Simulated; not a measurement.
# Al2H (sextet): correlated methods under varied settings

What do other methods and options give for Al2H (sextet) at this geometry, and how long do they take?

Computed with an electronic-structure code, Gaussian basis. Level: the settings change from run to run.

27 further runs of the same task are left out: 6 for a known fault of the program, 7 that didn't finish, 14 set aside as unsound or not needed.

## Step 1: The system

The geometry is a PBE0/def2-TZVP stationary point (not a proven minimum) of the parent state, kept for this charge and spin.

3 atoms, charge 0, spin multiplicity 6.

Atoms are counted from 1 here; the program's logs count them from 0.

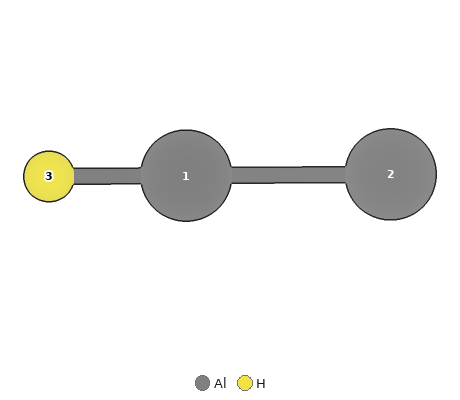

The geometry (aluminium grey, hydrogen yellow); atoms are numbered from 1 in the order of the file.

## Step 2: NEVPT2(7,8)/def2-mTZVP

Contents of in.yaml:

```yaml
crystal:
  periodic: [false, false, false]
  atoms:
    - {symbol: Al, position_ang: [0.000000, 0.000000, 0.259056]}
    - {symbol: Al, position_ang: [0.000000, 0.000000, -2.101360]}
    - {symbol: H, position_ang: [0.000000, 0.000000, 1.842303]}
basis:
  gaussian: {orbitals: def2-mTZVP}
magnetization: {spin_polarized: false, initial_magnetization: 5}
correlation: {method: sc_nevpt2, electrons: outside_noble_gas, active_space: {window: {electrons: 7, orbitals: 8}}}
output: {forces: true}
```

Run with:

```console
> dft run in.yaml --threads 1 --pin off --events-out ev --progress --plain --max-ram 2393MiB
```

Output:

```text
Functional definition: HF
  name "HF"
  cite "Fock, Z. Phys. 61, 126 (1930) doi:10.1007/BF01340294"
  parent pbe
  exchange = exact_x
  correlation = 0
421 factors; integrals over basis functions are off by at most 9.7e-4 eV
mean field evaluation 1: about -13172.3911 eV, gradient 8.7e0 eV
mean field evaluation 2: about -13172.5466 eV, gradient 9.0e0 eV
mean field evaluation 4: about -13173.9534 eV, gradient 1.5e0 eV
mean field evaluation 8: about -13174.1084 eV, gradient 1.7e0 eV
mean field evaluation 16: about -13174.5435 eV, gradient 2.6e-3 eV
mean field evaluation 32: about -13174.5435 eV, gradient 1.6e-5 eV
mean field evaluation 64: about -13174.1178 eV, gradient 1.5e0 eV
mean field evaluation 96: about -13174.5273 eV, gradient 9.7e-1 eV
mean field evaluation 128: about -13173.5149 eV, gradient 2.6e0 eV
mean field -13174.54346003 eV, -484.1555421298 hartree, gradient 5.0e-6 eV, S^2 8.750000; 9 other end points of the search recorded, 0 dependent functions left out
reference -13174.54346003 eV, -484.1555421298 hartree; 16, 11 occupied and 31, 36 virtual orbitals, 421 factors
state -13175.21410429 eV, -484.1801878516 hartree
state -13175.21410429 eV, -484.1801878516 hartree; corrected -13175.95604717 eV, -484.2074537498 hartree
the calculation of the forces begins
Total energy: -13175.95604717 eV, -484.2074537498 hartree
Atom 0 at     0.000000     0.000000     0.259056 Å, force    -0.000000    -0.000000     1.636120 eV/Å
Atom 1 at     0.000000     0.000000    -2.101360 Å, force    -0.000000     0.000000    -2.345842 eV/Å
Atom 2 at     0.000000     0.000000     1.842303 Å, force     0.000000     0.000000     0.709722 eV/Å
Dipole moment:     0.000000    -0.000000     0.119331 e Å
```

It took 2.6 s on 1 thread of Arm Neoverse V1, shared host.

From the report: 56 determinants; active occupations 1.94, 1.01, 1.00, 1.00, 0.99, 0.99, 0.05, 0.01.

## Step 3: CCSD on UHF/6-31G

Contents of in.yaml:

```yaml
crystal:
  periodic: [false, false, false]
  atoms:
    - {symbol: Al, position_ang: [0.000000, 0.000000, 0.259056]}
    - {symbol: Al, position_ang: [0.000000, 0.000000, -2.101360]}
    - {symbol: H, position_ang: [0.000000, 0.000000, 1.842303]}
basis:
  gaussian: {orbitals: 6-31G}
magnetization: {spin_polarized: true, initial_magnetization: 5}
correlation: {method: ccsd, electrons: valence}
```

The command is unchanged.

Output (excerpt; [...] marks lines left out):

```text
Functional definition: HF
  name "HF"
  cite "Fock, Z. Phys. 61, 126 (1930) doi:10.1007/BF01340294"
  parent pbe
[...]
308 factors; integrals over basis functions are off by at most 1.4e-4 eV
[...]
mean field -13173.10098060 eV, -484.1025319886 hartree, gradient 3.8e-6 eV, S^2 8.750470; 8 other end points of the search recorded, 0 dependent functions left out
determinant -13173.10098060 eV, -484.1025319886 hartree, with singles and doubles -13174.29224399 eV, -484.1463101105 hartree
determinant -13172.05901322 eV, -484.0642403937 hartree, with singles and doubles -13173.67690167 eV, -484.1236966973 hartree
10 core orbitals not correlated: weight in the atoms' cores, before any rotation towards them, 1.000 or more for the frozen orbitals, at most 0.000 for the correlated occupied ones
reference -13173.10098060 eV, -484.1025319886 hartree; 6, 1 occupied and 12, 17 virtual orbitals, 308 factors
second order -0.70895239 eV of doubles, -0.00000000 eV of singles
cycle   1  -1.19093122 eV  change    3.3e-4 eV  update   2.6e-3
[...]
cycle   9  -1.19339440 eV  change    5.1e-6 eV  update   4.6e-6
Total energy: -13174.29437501 eV, -484.1463884241 hartree
```

Wall time 1.6 s (1 thread of Arm Neoverse V1, shared host).

From the report: ⟨S²⟩ of the determinant 8.750 (pure sextet: 8.75); correlation -1.1934 eV; T1 0.047; largest double amplitude 0.07.

## Step 4: CISDT/STO-3G

Contents of in.yaml:

```yaml
crystal:
  periodic: [false, false, false]
  atoms:
    - {symbol: Al, position_ang: [0.000000, 0.000000, 0.259056]}
    - {symbol: Al, position_ang: [0.000000, 0.000000, -2.101360]}
    - {symbol: H, position_ang: [0.000000, 0.000000, 1.842303]}
basis:
  gaussian: {orbitals: STO-3G}
magnetization: {spin_polarized: false, initial_magnetization: 5}
correlation: {active_space: {ras: {orbitals: [1, 5, 3], electrons: 7, max_holes: 3, max_particles: 3}, fixed_orbitals: true}}
accuracy: high
```

Launched as before.

Output (excerpt; [...] marks lines left out):

```text
Functional definition: HF
  name "HF"
  cite "Fock, Z. Phys. 61, 126 (1930) doi:10.1007/BF01340294"
  parent pbe
[...]
317 factors; integrals over basis functions are off by at most 1.3e-8 eV
[...]
mean field -13009.51274806 eV, -478.0907753269 hartree, gradient 6.5e-8 eV, S^2 8.750000; 9 other end points of the search recorded, 0 dependent functions left out
reference -13009.51274806 eV, -478.0907753269 hartree; 16, 11 occupied and 3, 8 virtual orbitals, 317 factors
state -13010.44793484 eV, -478.1251428069 hartree
Total energy: -13010.44793484 eV, -478.1251428069 hartree
```

Wall time 0.36 s (1 thread of Arm Neoverse V1, shared host).

From the report: 178 determinants.

## Step 5: FCI/6-31G

Contents of in.yaml:

```yaml
crystal:
  periodic: [false, false, false]
  atoms:
    - {symbol: Al, position_ang: [0.000000, 0.000000, 0.259056]}
    - {symbol: Al, position_ang: [0.000000, 0.000000, -2.101360]}
    - {symbol: H, position_ang: [0.000000, 0.000000, 1.842303]}
basis:
  gaussian: {orbitals: 6-31G}
magnetization: {spin_polarized: false, initial_magnetization: 5}
correlation: {method: fci, electrons: outside_noble_gas}
accuracy: high
```

Same command.

Output (excerpt; [...] marks lines left out):

```text
Functional definition: HF
  name "HF"
  cite "Fock, Z. Phys. 61, 126 (1930) doi:10.1007/BF01340294"
  parent pbe
[...]
571 factors; integrals over basis functions are off by at most 2.6e-9 eV
[...]
mean field -13173.09642405 eV, -484.1023645382 hartree, gradient 2.3e-8 eV, S^2 8.750000; 9 other end points of the search recorded, 0 dependent functions left out
[...]
determinant -13173.09642405 eV, -484.1023645382 hartree, with singles and doubles -13174.29161589 eV, -484.1462870284 hartree
determinant -13171.79650034 eV, -484.0545932231 hartree, with singles and doubles -13173.62996959 eV, -484.1219719753 hartree
10 core orbitals not correlated: weight in the atoms' cores, before any rotation towards them, 1.000 or more for the frozen orbitals, at most 0.000 for the correlated occupied ones
reference -13173.09642405 eV, -484.1023645382 hartree; 6, 1 occupied and 12, 17 virtual orbitals, 571 factors
state -13174.35684359 eV, -484.1486841022 hartree
Total energy: -13174.35684359 eV, -484.1486841022 hartree
```

Wall time 6 s (1 thread of Arm Neoverse V1, shared host).

From the report: 83,552 determinants, symmetry B2.

## Step 6: MP2 on UHF/def2-SVP

Contents of in.yaml:

```yaml
crystal:
  periodic: [false, false, false]
  atoms:
    - {symbol: Al, position_ang: [0.000000, 0.000000, 0.259056]}
    - {symbol: Al, position_ang: [0.000000, 0.000000, -2.101360]}
    - {symbol: H, position_ang: [0.000000, 0.000000, 1.842303]}
basis:
  gaussian: {orbitals: def2-SVP}
magnetization: {spin_polarized: true, initial_magnetization: 5}
correlation: {method: mp2, electrons: outside_noble_gas}
output: {forces: true}
```

The command is unchanged.

Output (excerpt; [...] marks lines left out):

```text
Functional definition: HF
  name "HF"
  cite "Fock, Z. Phys. 61, 126 (1930) doi:10.1007/BF01340294"
  parent pbe
[...]
369 factors; integrals over basis functions are off by at most 1.0e-3 eV
[...]
mean field -13170.37753529 eV, -484.0024472192 hartree, gradient 2.3e-6 eV, S^2 8.751735; 9 other end points of the search recorded, 0 dependent functions left out
10 core orbitals not correlated: weight in the atoms' cores, before any rotation towards them, 1.000 or more for the frozen orbitals, at most 0.000 for the correlated occupied ones
reference -13170.37753529 eV, -484.0024472192 hartree; 6, 1 occupied and 25, 30 virtual orbitals, 369 factors
second order -1.43457419 eV of doubles, -0.00000000 eV of singles
[...]
Total energy: -13171.81210948 eV, -484.0551668483 hartree
Atom 0 at     0.000000     0.000000     0.259056 Å, force    -0.000000    -0.000000     2.738645 eV/Å
Atom 1 at     0.000000     0.000000    -2.101360 Å, force     0.000000    -0.000000    -2.518399 eV/Å
Atom 2 at     0.000000     0.000000     1.842303 Å, force    -0.000000     0.000000    -0.220246 eV/Å
Dipole moment:    -0.000000    -0.000000    -0.022189 e Å
```

It took 0.78 s on 1 thread of Arm Neoverse V1, shared host.

From the report: ⟨S²⟩ of the determinant 8.752 (pure sextet: 8.75).

## Step 7: FCI/6-31G

Contents of in.yaml:

```yaml
crystal:
  periodic: [false, false, false]
  atoms:
    - {symbol: Al, position_ang: [0.000000, 0.000000, 0.259056]}
    - {symbol: Al, position_ang: [0.000000, 0.000000, -2.101360]}
    - {symbol: H, position_ang: [0.000000, 0.000000, 1.842303]}
basis:
  gaussian: {orbitals: 6-31G}
magnetization: {spin_polarized: false, initial_magnetization: 5}
correlation: {method: fci, electrons: outside_noble_gas}
scf: {lower_state_search: light}
```

The command is unchanged.

Output (excerpt; [...] marks lines left out):

```text
Functional definition: HF
  name "HF"
  cite "Fock, Z. Phys. 61, 126 (1930) doi:10.1007/BF01340294"
  parent pbe
[...]
538 factors; integrals over basis functions are off by at most 1.0e-7 eV
[...]
mean field -13173.09642399 eV, -484.1023645360 hartree, gradient 6.2e-6 eV, S^2 8.750000; 9 other end points of the search recorded, 0 dependent functions left out
[...]
determinant -13173.09642399 eV, -484.1023645360 hartree, with singles and doubles -13174.29161539 eV, -484.1462870098 hartree
determinant -13171.79650028 eV, -484.0545932210 hartree, with singles and doubles -13173.62996874 eV, -484.1219719441 hartree
10 core orbitals not correlated: weight in the atoms' cores, before any rotation towards them, 1.000 or more for the frozen orbitals, at most 0.000 for the correlated occupied ones
reference -13173.09642399 eV, -484.1023645360 hartree; 6, 1 occupied and 12, 17 virtual orbitals, 538 factors
state -13174.35684351 eV, -484.1486840993 hartree
Total energy: -13174.35684351 eV, -484.1486840993 hartree
```

It took 4.9 s on 1 thread of Arm Neoverse V1, shared host.

From the report: 83,552 determinants, symmetry B2.

## Step 8: All runs side by side

| level | correlated | functions | energy (eV) | time |
| --- | --- | --- | --- | --- |
| NEVPT2(7,8)/def2-mTZVP | outside noble gas | 47 | -13175.9560 | 2.6 s |
| CCSD on UHF/6-31G | valence | 28 | -13174.2944 | 1.6 s |
| CISDT/STO-3G | outside noble gas | 19 | -13010.4479 | 0.36 s |
| FCI/6-31G | outside noble gas | 28 | -13174.3568 | 6 s |
| MP2 on UHF/def2-SVP | outside noble gas | 41 | -13171.8121 | 0.78 s |
| FCI/6-31G | outside noble gas | 28 | -13174.3568 | 4.9 s |

## Step 9: What came out

```
quantity                 value
    runs                     6
quickest  CISDT/STO-3G, 0.36 s
 slowest        FCI/6-31G, 6 s
```

What this shows: Total energies in different bases, with other cores or another treatment of relativity can't be set against each other. FCI/6-31G took 17 times as long as CISDT/STO-3G; the jobs differ in more than the method.
